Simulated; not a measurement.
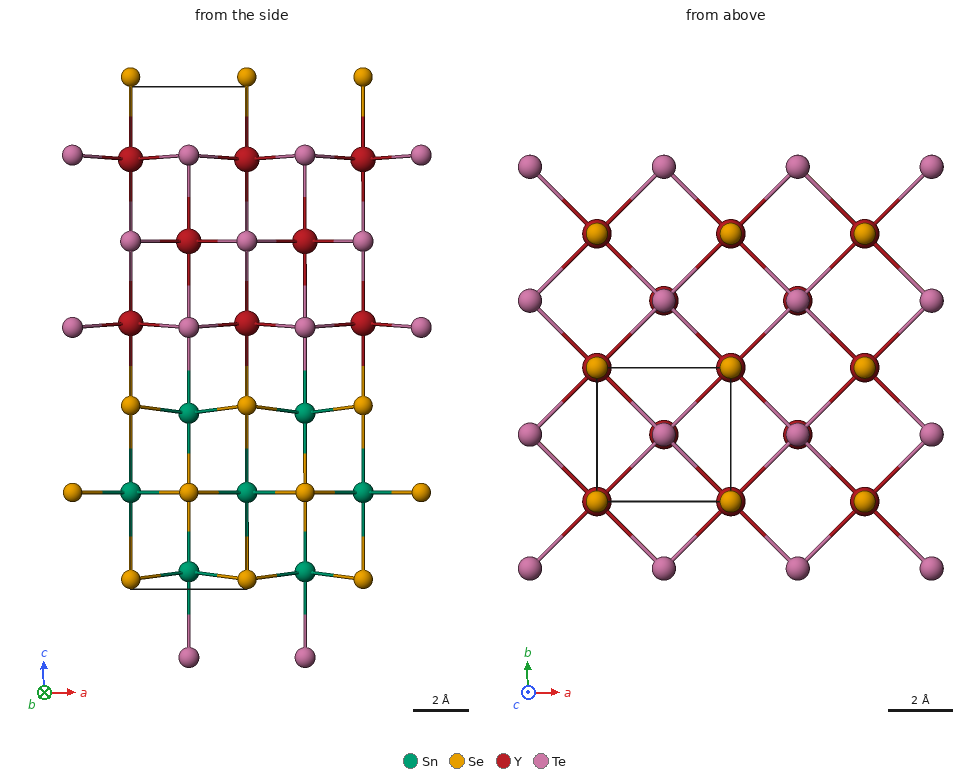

A ball-and-stick picture of a periodic stack of two materials, seen from the side and from above; the box is the simulation cell in a reduced setting, and 2×2 cells are drawn in the plane (a layer on the cell's face shows at both ends).

### Identify both sides of the interface and their planes.

SnSe (1 0 0) (Fm-3m, 6 atoms) and YTe (1 0 0) (Fm-3m, 6 atoms).

### Give the in-plane cell and the period of the stack.

The in-plane vectors are 4.23 and 4.23 Å long, those of SnSe, to which YTe is strained; the stack repeats after 18.3 Å.

The atoms and the stacking vector were relaxed with DFT PBE+D3(BJ), scalar-relativistic, plane waves, PAW, the in-plane cell held. The two parents, named as they started, are listed structures, not always the stable forms, and thin layers can change their stacking on relaxation.

Run time: the PBE+D3(BJ) cell relaxation behind this (12 atoms in its input) took 19 min of wall time on one thread (processor not recorded). The program was a development build.
